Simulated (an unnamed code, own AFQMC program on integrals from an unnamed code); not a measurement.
# C₃H₁₁NOSi (singlet): AFQMC on the coupled-cluster ladder, def2-SVP

Aim: compute C₃H₁₁NOSi (singlet) with auxiliary-field quantum Monte Carlo on the same integrals as coupled cluster, and set the energies side by side.

Computed with the unnamed code, Gaussian basis, and an in-house AFQMC program on its integrals; all values are calculated. Level: def2-SVP, frozen cores.

To be run: CCSD(T) on RHF; PBE (unrestricted); CCSD(T) on RHF; r2SCAN (unrestricted); MP2 on RHF; PBE (unrestricted); PBE0 (unrestricted); r2SCAN (unrestricted); PBE0 (unrestricted); B3LYP (unrestricted); B3LYP (unrestricted); wB97M-V (unrestricted); B2PLYP (unrestricted); wB97M-V (unrestricted); B2PLYP (unrestricted); Phaseless AFQMC, CISD trial on RHF; UHF.

17 further runs of the same task are left out: 2 that didn't finish, 15 set aside as unsound or not needed. Runs told in other sessions of the task aren't counted.

### 1 The system

The geometry is a PBE0/def2-SVP stationary point (not a proven minimum).

17 atoms, charge 0, spin multiplicity 1.

Atoms are counted from 1 here; the program's logs count them from 0.

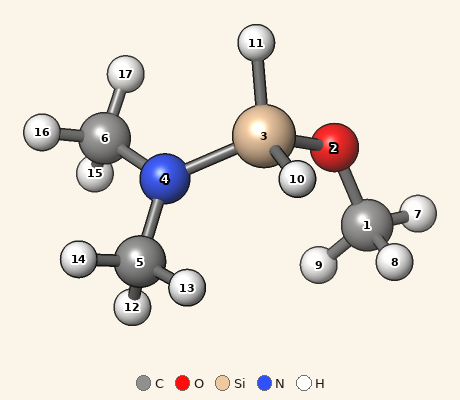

The geometry (carbon grey, oxygen red, silicon light orange, nitrogen blue, hydrogen white); atoms are numbered from 1 in the order of the file.

### 2 CCSD(T) on RHF

in.yaml reads:

```yaml
crystal:
  periodic: [false, false, false]
  atoms:
    - {symbol: C, position_ang: [0.478309, 2.144810, 1.379303]}
    - {symbol: O, position_ang: [-0.226603, 1.002615, 1.768382]}
    - {symbol: Si, position_ang: [0.095809, -0.538725, 1.213822]}
    - {symbol: N, position_ang: [-0.181446, -0.825479, -0.466504]}
    - {symbol: C, position_ang: [0.848879, -0.744015, -1.470414]}
    - {symbol: C, position_ang: [-1.514388, -0.981865, -0.993951]}
    - {symbol: H, position_ang: [0.146036, 2.997952, 1.991374]}
    - {symbol: H, position_ang: [1.570544, 2.033375, 1.522470]}
    - {symbol: H, position_ang: [0.301795, 2.402294, 0.318203]}
    - {symbol: H, position_ang: [1.543658, -0.837273, 1.444576]}
    - {symbol: H, position_ang: [-0.833754, -1.381542, 2.009611]}
    - {symbol: H, position_ang: [0.725662, 0.133904, -2.135999]}
    - {symbol: H, position_ang: [1.842552, -0.671556, -1.003379]}
    - {symbol: H, position_ang: [0.851543, -1.642722, -2.116917]}
    - {symbol: H, position_ang: [-1.832616, -0.116710, -1.608754]}
    - {symbol: H, position_ang: [-1.589577, -1.882582, -1.633009]}
    - {symbol: H, position_ang: [-2.245701, -1.093080, -0.178814]}
basis:
  gaussian: {orbitals: def2-SVP}
magnetization: {spin_polarized: false}
correlation: {method: ccsd_t, electrons: outside_noble_gas, hamiltonian_folder: ham}
```

Run with:

```
$ dft run in.yaml --threads 1 --pin off --events-out ev --progress --plain --max-ram 24576MiB --backend cuda --devices 0, --max-vram 18GiB
```

Output:

```text
Functional definition: HF
  name "HF"
  cite "Fock, Z. Phys. 61, 126 (1930) doi:10.1007/BF01340294"
  parent pbe
  exchange = exact_x
  correlation = 0
1446 factors; integrals over basis functions are off by at most 1.3e-3 eV
mean field evaluation 1: about -14636.5679 eV, gradient 3.7e1 eV
mean field evaluation 2: about -14636.5738 eV, gradient 3.7e1 eV
mean field evaluation 4: about -14640.1432 eV, gradient 4.7e0 eV
mean field evaluation 8: about -14640.2003 eV, gradient 1.4e-4 eV
mean field evaluation 16: about -14640.1942 eV, gradient 2.0e-1 eV
mean field -14640.20027053 eV, -538.0174364579 hartree, gradient 2.0e-6 eV, S^2 0.000000; 0 other end points of the search recorded, 0 dependent functions left out
10 core orbitals not correlated: weight in the atoms' cores, before any rotation towards them, 1.000 or more for the frozen orbitals, at most 0.000 for the correlated occupied ones
reference -14640.20027053 eV, -538.0174364579 hartree; 19, 19 occupied and 114, 114 virtual orbitals, 1446 factors
second order -24.06501938 eV of doubles, -0.00000000 eV of singles
cycle   1  -25.24410052 eV  change    -1.2e0 eV  update   1.1e-1
cycle   2  -25.92839770 eV  change   -6.8e-1 eV  update   3.1e-2
cycle   3  -26.06787588 eV  change   -1.4e-1 eV  update   1.5e-2
cycle   4  -26.06435110 eV  change    3.5e-3 eV  update   3.7e-3
cycle   5  -26.06442156 eV  change   -7.0e-5 eV  update   1.6e-3
cycle   6  -26.06455642 eV  change   -1.3e-4 eV  update   5.2e-4
cycle   7  -26.06423719 eV  change    3.2e-4 eV  update   1.8e-4
cycle   8  -26.06419476 eV  change    4.2e-5 eV  update   5.6e-5
cycle   9  -26.06420046 eV  change   -5.7e-6 eV  update   1.9e-5
perturbative correction -0.70257032 eV, -0.0258189831 hartree
Total energy: -14666.96704131 eV, -539.0010971408 hartree
```

Run time: 3.5 s. Hardware: 1 × NVIDIA H100 80GB HBM3 with 1 thread of AMD EPYC 7R13 (Zen 3), shared host; peak host memory 0.79 GiB.

From the report: correlation -26.7668 eV; T1 0.011; largest double amplitude 0.02.

This run also writes the integrals to the folder ham.

### 3 PBE (unrestricted)

Changes to in.yaml since step 2:

```diff
@@ -22,3 +22,4 @@
   gaussian: {orbitals: def2-SVP}
-magnetization: {spin_polarized: false}
-correlation: {method: ccsd_t, electrons: outside_noble_gas, hamiltonian_folder: ham}
+magnetization: {spin_polarized: true, initial_magnetization: 0}
+hamiltonian: {xc: {name: PBE}}
+output: {orbitals: {seedname: orbitals}}
```

Run with:

```
$ dft run in.yaml --threads 1 --pin off --events-out ev --progress --plain --max-ram 8192MiB --backend cpu
```

Output:

```text
Functional definition: PBE
  name "PBE"
  cite "Perdew, Burke & Ernzerhof, Phys. Rev. Lett. 77, 3865 (1996) doi:10.1103/PhysRevLett.77.3865"
  parent pbe
  parameter kappa = 0.804
  parameter beta = 0.06672455060314922
  exchange = pbe_x(kappa = kappa, mu = beta*pi^2/3)
  correlation = pbe_c(beta = beta)
1623 factors; their error is unknown
mean field evaluation 1: about -14671.1436 eV, gradient 5.6e1 eV
mean field evaluation 2: about -14631.2760 eV, gradient 1.1e2 eV
mean field evaluation 4: about -14685.5472 eV, gradient 7.0e0 eV
mean field evaluation 8: about -14685.7407 eV, gradient 4.2e-1 eV
mean field evaluation 16: about -14685.6532 eV, gradient 2.0e-3 eV
mean field -14685.65317717 eV, -539.6877999677 hartree, gradient 8.8e-6 eV, S^2 0.000000; 0 other end points of the search recorded, 0 dependent functions left out
reference -14685.65321668 eV, -539.6878014199 hartree; 29, 29 occupied and 114, 114 virtual orbitals, 1623 factors
Total energy: -14685.65321668 eV, -539.6878014199 hartree
```

Wall time 6.5 s (1 thread of AMD EPYC 7R13 (Zen 3), shared host); peak memory 0.73 GiB.

From the report: ⟨S²⟩ of the determinant 0.000 (pure singlet: 0.00).

### 4 CCSD(T) on RHF

Changes to in.yaml since step 3:

```diff
@@ -21,5 +21,4 @@
 basis:
-  gaussian: {orbitals: def2-SVP}
-magnetization: {spin_polarized: true, initial_magnetization: 0}
-hamiltonian: {xc: {name: PBE}}
-output: {orbitals: {seedname: orbitals}}
+  gaussian: {orbitals: def2-TZVPP}
+magnetization: {spin_polarized: false}
+correlation: {method: ccsd_t, electrons: outside_noble_gas}
```

Run with:

```
$ dft run in.yaml --threads 1 --pin off --events-out ev --progress --plain --max-ram 24576MiB --backend cuda --devices 0, --max-vram 18GiB
```

Output, cut to the lines that bear on the results:

```text
Functional definition: HF
  name "HF"
  cite "Fock, Z. Phys. 61, 126 (1930) doi:10.1007/BF01340294"
  parent pbe
[...]
2045 factors; integrals over basis functions are off by at most 1.2e-3 eV
[...]
mean field -14650.94986934 eV, -538.4124769278 hartree, gradient 2.3e-6 eV, S^2 0.000000; 0 other end points of the search recorded, 0 dependent functions left out
10 core orbitals not correlated: weight in the atoms' cores, before any rotation towards them, 1.000 or more for the frozen orbitals, at most 0.000 for the correlated occupied ones
reference -14650.94986934 eV, -538.4124769278 hartree; 19, 19 occupied and 322, 322 virtual orbitals, 2045 factors
second order -30.00817601 eV of doubles, -0.00000000 eV of singles
cycle   1  -30.71861465 eV  change   -7.1e-1 eV  update   1.1e-1
[...]
cycle   9  -31.61512981 eV  change   -2.7e-5 eV  update   2.5e-5
perturbative correction -1.19586794 eV, -0.0439473361 hartree
Total energy: -14683.76086709 eV, -539.6182588549 hartree
```

Run time: 10 s. Hardware: 1 × NVIDIA H100 80GB HBM3 with 1 thread of AMD EPYC 7R13 (Zen 3), shared host; peak host memory 0.86 GiB.

From the report: correlation -32.8110 eV; T1 0.011; largest double amplitude 0.01.

### 5 r2SCAN (unrestricted)

Changes to in.yaml since step 4:

```diff
@@ -21,4 +21,4 @@
 basis:
-  gaussian: {orbitals: def2-TZVPP}
-magnetization: {spin_polarized: false}
-correlation: {method: ccsd_t, electrons: outside_noble_gas}
+  gaussian: {orbitals: def2-SVP}
+magnetization: {spin_polarized: true, initial_magnetization: 0}
+hamiltonian: {xc: {name: r2SCAN}}
```

Run with:

```
$ dft run in.yaml --threads 1 --pin off --events-out ev --progress --plain --max-ram 8192MiB --backend cpu
```

Output:

```text
Functional definition: r2SCAN
  name "r2SCAN"
  cite "Furness, Kaplan, Ning, Perdew & Sun, J. Phys. Chem. Lett. 11, 8208 (2020) doi:10.1021/acs.jpclett.0c02405"
  cite "Furness, Kaplan, Ning, Perdew & Sun, J. Phys. Chem. Lett. 11, 9248 (2020) doi:10.1021/acs.jpclett.0c03077"
  parent r2scan
  parameter k0 = 0.174
  parameter k1 = 0.065
  parameter a1 = 4.9479
  exchange = r2scan_x(k0 = k0, k1 = k1, a1 = a1)
  correlation = r2scan_c
1623 factors; their error is unknown
mean field evaluation 1: about -14682.4341 eV, gradient 5.0e1 eV
mean field evaluation 2: about -14662.6698 eV, gradient 8.3e1 eV
mean field evaluation 4: about -14693.8706 eV, gradient 4.0e0 eV
mean field evaluation 8: about -14693.9411 eV, gradient 1.1e-1 eV
mean field evaluation 16: about -14693.8514 eV, gradient 2.4e-4 eV
mean field -14693.85137232 eV, -539.9890780824 hartree, gradient 3.9e-5 eV, S^2 0.000000; 0 other end points of the search recorded, 0 dependent functions left out
reference -14693.85138603 eV, -539.9890785865 hartree; 29, 29 occupied and 114, 114 virtual orbitals, 1623 factors
Total energy: -14693.85138603 eV, -539.9890785865 hartree
```

It took 12 s on 1 thread of AMD EPYC 7R13 (Zen 3), shared host; peak memory 0.73 GiB.

From the report: ⟨S²⟩ of the determinant 0.000 (pure singlet: 0.00).

### 6 MP2 on RHF

Changes to in.yaml since step 5:

```diff
@@ -21,4 +21,4 @@
 basis:
-  gaussian: {orbitals: def2-SVP}
-magnetization: {spin_polarized: true, initial_magnetization: 0}
-hamiltonian: {xc: {name: r2SCAN}}
+  gaussian: {orbitals: "def2-QZVPP.json"}
+magnetization: {spin_polarized: false}
+correlation: {method: mp2, electrons: outside_noble_gas}
```

Run with:

```
$ dft run in.yaml --threads 1 --pin off --events-out ev --progress --plain --max-ram 24576MiB --backend cuda --devices 0, --max-vram 18GiB
```

Output:

```text
Functional definition: HF
  name "HF"
  cite "Fock, Z. Phys. 61, 126 (1930) doi:10.1007/BF01340294"
  parent pbe
  exchange = exact_x
  correlation = 0
4070 factors; integrals over basis functions are off by at most 8.5e-4 eV
mean field evaluation 1: about -14645.9087 eV, gradient 4.8e1 eV
mean field evaluation 2: about -14646.0900 eV, gradient 4.8e1 eV
mean field evaluation 4: about -14651.4514 eV, gradient 5.6e0 eV
mean field evaluation 8: about -14651.5402 eV, gradient 2.7e-1 eV
mean field -14651.54044332 eV, -538.4341801212 hartree, gradient 2.2e-6 eV, S^2 0.000000; 0 other end points of the search recorded, 0 dependent functions left out
10 core orbitals not correlated: weight in the atoms' cores, before any rotation towards them, 1.000 or more for the frozen orbitals, at most 0.000 for the correlated occupied ones
reference -14651.54044332 eV, -538.4341801212 hartree; 19, 19 occupied and 656, 656 virtual orbitals, 4070 factors
second order -32.08754548 eV of doubles, -0.00000000 eV of singles
Total energy: -14683.62798880 eV, -539.6133756679 hartree
```

Run time: 8.5 s. Hardware: 1 × NVIDIA H100 80GB HBM3 with 1 thread of AMD EPYC 7R13 (Zen 3), shared host; peak host memory 1.3 GiB.

### 7 PBE (unrestricted)

Changes to in.yaml since step 6:

```diff
@@ -21,4 +21,5 @@
 basis:
-  gaussian: {orbitals: "def2-QZVPP.json"}
-magnetization: {spin_polarized: false}
-correlation: {method: mp2, electrons: outside_noble_gas}
+  gaussian: {orbitals: def2-TZVP}
+magnetization: {spin_polarized: true, initial_magnetization: 0}
+hamiltonian: {xc: {name: PBE}}
+output: {orbitals: {seedname: orbitals}}
```

Launched as before.

Output:

```text
Functional definition: PBE
  name "PBE"
  cite "Perdew, Burke & Ernzerhof, Phys. Rev. Lett. 77, 3865 (1996) doi:10.1103/PhysRevLett.77.3865"
  parent pbe
  parameter kappa = 0.804
  parameter beta = 0.06672455060314922
  exchange = pbe_x(kappa = kappa, mu = beta*pi^2/3)
  correlation = pbe_c(beta = beta)
1582 factors; their error is unknown
mean field evaluation 1: about -14676.7481 eV, gradient 6.8e1 eV
mean field evaluation 2: about -14605.1940 eV, gradient 1.4e2 eV
mean field evaluation 4: about -14695.9405 eV, gradient 1.1e1 eV
mean field evaluation 8: about -14696.4401 eV, gradient 9.0e-2 eV
mean field evaluation 16: about -14696.3940 eV, gradient 4.7e-4 eV
mean field -14696.39402808 eV, -540.0825189583 hartree, gradient 2.7e-5 eV, S^2 0.000000; 0 other end points of the search recorded, 0 dependent functions left out
reference -14696.39408228 eV, -540.0825209500 hartree; 29, 29 occupied and 229, 229 virtual orbitals, 1582 factors
Total energy: -14696.39408228 eV, -540.0825209500 hartree
```

Wall time 4.8 s (1 × NVIDIA H100 80GB HBM3 with 1 thread of AMD EPYC 7R13 (Zen 3), shared host); peak host memory 0.87 GiB.

From the report: ⟨S²⟩ of the determinant 0.000 (pure singlet: 0.00).

### 8 PBE0 (unrestricted)

Changes to in.yaml since step 7:

```diff
@@ -21,5 +21,5 @@
 basis:
-  gaussian: {orbitals: def2-TZVP}
+  gaussian: {orbitals: def2-SVP}
 magnetization: {spin_polarized: true, initial_magnetization: 0}
-hamiltonian: {xc: {name: PBE}}
+hamiltonian: {xc: {name: PBE0}}
 output: {orbitals: {seedname: orbitals}}
```

Run with:

```
$ dft run in.yaml --threads 1 --pin off --events-out ev --progress --plain --max-ram 8192MiB --backend cpu
```

Output:

```text
Functional definition: PBE0
  name "PBE0"
  cite "Adamo & Barone, J. Chem. Phys. 110, 6158 (1999) doi:10.1063/1.478522"
  cite "Perdew, Burke & Ernzerhof, Phys. Rev. Lett. 77, 3865 (1996) doi:10.1103/PhysRevLett.77.3865"
  parent pbe
  parameter a = 0.25
  parameter kappa = 0.804
  parameter beta = 0.06672455060314922
  exchange = (1 - a)*pbe_x(kappa = kappa, mu = beta*pi^2/3) + a*exact_x
  correlation = pbe_c(beta = beta)
1446 factors; integrals over basis functions are off by at most 1.3e-3 eV
mean field evaluation 1: about -14678.6600 eV, gradient 4.3e1 eV
mean field evaluation 2: about -14671.6131 eV, gradient 6.0e1 eV
mean field evaluation 4: about -14687.0632 eV, gradient 2.2e0 eV
mean field evaluation 8: about -14687.3756 eV, gradient 1.4e-1 eV
mean field evaluation 16: about -14687.3757 eV, gradient 4.4e-5 eV
mean field -14687.37568923 eV, -539.7511011184 hartree, gradient 4.4e-5 eV, S^2 0.000000; 0 other end points of the search recorded, 0 dependent functions left out
reference -14687.37572013 eV, -539.7511022538 hartree; 29, 29 occupied and 114, 114 virtual orbitals, 1446 factors
Total energy: -14687.37572013 eV, -539.7511022538 hartree
```

It took 9 s on 1 thread of AMD EPYC 7R13 (Zen 3), shared host; peak memory 0.73 GiB.

From the report: ⟨S²⟩ of the determinant 0.000 (pure singlet: 0.00).

### 9 r2SCAN (unrestricted)

Changes to in.yaml since step 8:

```diff
@@ -21,5 +21,4 @@
 basis:
-  gaussian: {orbitals: def2-SVP}
+  gaussian: {orbitals: def2-TZVP}
 magnetization: {spin_polarized: true, initial_magnetization: 0}
-hamiltonian: {xc: {name: PBE0}}
-output: {orbitals: {seedname: orbitals}}
+hamiltonian: {xc: {name: r2SCAN}}
```

Run with:

```
$ dft run in.yaml --threads 1 --pin off --events-out ev --progress --plain --max-ram 24576MiB --backend cuda --devices 0, --max-vram 18GiB
```

Output:

```text
Functional definition: r2SCAN
  name "r2SCAN"
  cite "Furness, Kaplan, Ning, Perdew & Sun, J. Phys. Chem. Lett. 11, 8208 (2020) doi:10.1021/acs.jpclett.0c02405"
  cite "Furness, Kaplan, Ning, Perdew & Sun, J. Phys. Chem. Lett. 11, 9248 (2020) doi:10.1021/acs.jpclett.0c03077"
  parent r2scan
  parameter k0 = 0.174
  parameter k1 = 0.065
  parameter a1 = 4.9479
  exchange = r2scan_x(k0 = k0, k1 = k1, a1 = a1)
  correlation = r2scan_c
1582 factors; their error is unknown
mean field evaluation 1: about -14688.7287 eV, gradient 6.1e1 eV
mean field evaluation 2: about -14652.8157 eV, gradient 1.1e2 eV
mean field evaluation 4: about -14704.4852 eV, gradient 6.6e0 eV
mean field evaluation 8: about -14704.6627 eV, gradient 2.9e-1 eV
mean field evaluation 16: about -14704.6181 eV, gradient 5.1e-4 eV
mean field -14704.61812468 eV, -540.3847489339 hartree, gradient 2.5e-5 eV, S^2 0.000000; 0 other end points of the search recorded, 0 dependent functions left out
reference -14704.61814240 eV, -540.3847495852 hartree; 29, 29 occupied and 229, 229 virtual orbitals, 1582 factors
Total energy: -14704.61814240 eV, -540.3847495852 hartree
```

Wall time 3.4 s (1 × NVIDIA H100 80GB HBM3 with 1 thread of AMD EPYC 7R13 (Zen 3), shared host); peak host memory 0.94 GiB.

From the report: ⟨S²⟩ of the determinant 0.000 (pure singlet: 0.00).

### 10 PBE0 (unrestricted)

Changes to in.yaml since step 9:

```diff
@@ -23,2 +23,3 @@
 magnetization: {spin_polarized: true, initial_magnetization: 0}
-hamiltonian: {xc: {name: r2SCAN}}
+hamiltonian: {xc: {name: PBE0}}
+output: {orbitals: {seedname: orbitals}}
```

The command is unchanged.

Output:

```text
Functional definition: PBE0
  name "PBE0"
  cite "Adamo & Barone, J. Chem. Phys. 110, 6158 (1999) doi:10.1063/1.478522"
  cite "Perdew, Burke & Ernzerhof, Phys. Rev. Lett. 77, 3865 (1996) doi:10.1103/PhysRevLett.77.3865"
  parent pbe
  parameter a = 0.25
  parameter kappa = 0.804
  parameter beta = 0.06672455060314922
  exchange = (1 - a)*pbe_x(kappa = kappa, mu = beta*pi^2/3) + a*exact_x
  correlation = pbe_c(beta = beta)
1598 factors; their error is unknown
mean field evaluation 1: about -14686.1068 eV, gradient 5.3e1 eV
mean field evaluation 2: about -14672.3533 eV, gradient 7.7e1 eV
mean field evaluation 4: about -14697.8723 eV, gradient 3.5e0 eV
mean field evaluation 8: about -14697.9199 eV, gradient 7.2e-2 eV
mean field evaluation 16: about -14697.9446 eV, gradient 1.5e-4 eV
mean field -14697.94459872 eV, -540.1395013784 hartree, gradient 4.2e-5 eV, S^2 0.000000; 0 other end points of the search recorded, 0 dependent functions left out
reference -14697.94463862 eV, -540.1395028445 hartree; 29, 29 occupied and 229, 229 virtual orbitals, 1598 factors
Total energy: -14697.94463862 eV, -540.1395028445 hartree
```

Run time: 3 s. Hardware: 1 × NVIDIA H100 80GB HBM3 with 1 thread of AMD EPYC 7R13 (Zen 3), shared host; peak host memory 0.88 GiB.

From the report: ⟨S²⟩ of the determinant 0.000 (pure singlet: 0.00).

### 11 B3LYP (unrestricted)

Changes to in.yaml since step 10:

```diff
@@ -23,3 +23,2 @@
 magnetization: {spin_polarized: true, initial_magnetization: 0}
-hamiltonian: {xc: {name: PBE0}}
-output: {orbitals: {seedname: orbitals}}
+hamiltonian: {xc: {name: B3LYP}}
```

Launched as before.

Output, cut to the lines that bear on the results:

```text
Functional definition: B3LYP
  name "B3LYP"
  cite "Stephens, Devlin, Chabalowski & Frisch, J. Phys. Chem. 98, 11623 (1994) doi:10.1021/j100096a001"
  cite "Becke, Phys. Rev. A 38, 3098 (1988) doi:10.1103/PhysRevA.38.3098"
  cite "Lee, Yang & Parr, Phys. Rev. B 37, 785 (1988) doi:10.1103/PhysRevB.37.785"
  cite "Vosko, Wilk & Nusair, Can. J. Phys. 58, 1200 (1980) doi:10.1139/p80-159"
[...]
1591 factors; their error is unknown
[...]
mean field -14710.22912330 eV, -540.5909493298 hartree, gradient 3.3e-5 eV, S^2 0.000000; 0 other end points of the search recorded, 0 dependent functions left out
reference -14710.22946461 eV, -540.5909618729 hartree; 29, 29 occupied and 229, 229 virtual orbitals, 1591 factors
Total energy: -14710.22946461 eV, -540.5909618729 hartree
```

It took 2.8 s on 1 × NVIDIA H100 80GB HBM3 with 1 thread of AMD EPYC 7R13 (Zen 3), shared host; peak host memory 0.88 GiB.

From the report: ⟨S²⟩ of the determinant 0.000 (pure singlet: 0.00).

### 12 B3LYP (unrestricted)

Changes to in.yaml since step 11:

```diff
@@ -21,3 +21,3 @@
 basis:
-  gaussian: {orbitals: def2-TZVP}
+  gaussian: {orbitals: def2-SVP}
 magnetization: {spin_polarized: true, initial_magnetization: 0}
```

Run with:

```
$ dft run in.yaml --threads 1 --pin off --events-out ev --progress --plain --max-ram 8192MiB --backend cpu
```

Output, cut to the lines that bear on the results:

```text
Functional definition: B3LYP
  name "B3LYP"
  cite "Stephens, Devlin, Chabalowski & Frisch, J. Phys. Chem. 98, 11623 (1994) doi:10.1021/j100096a001"
  cite "Becke, Phys. Rev. A 38, 3098 (1988) doi:10.1103/PhysRevA.38.3098"
  cite "Lee, Yang & Parr, Phys. Rev. B 37, 785 (1988) doi:10.1103/PhysRevB.37.785"
  cite "Vosko, Wilk & Nusair, Can. J. Phys. 58, 1200 (1980) doi:10.1139/p80-159"
[...]
1446 factors; integrals over basis functions are off by at most 1.3e-3 eV
[...]
mean field -14699.31894753 eV, -540.1900077653 hartree, gradient 5.1e-5 eV, S^2 0.000000; 0 other end points of the search recorded, 0 dependent functions left out
reference -14699.31922633 eV, -540.1900180113 hartree; 29, 29 occupied and 114, 114 virtual orbitals, 1446 factors
Total energy: -14699.31922633 eV, -540.1900180113 hartree
```

It took 9 s on 1 thread of AMD EPYC 7R13 (Zen 3), shared host; peak memory 0.73 GiB.

From the report: ⟨S²⟩ of the determinant 0.000 (pure singlet: 0.00).

(Part 1 of 2 ends here.)
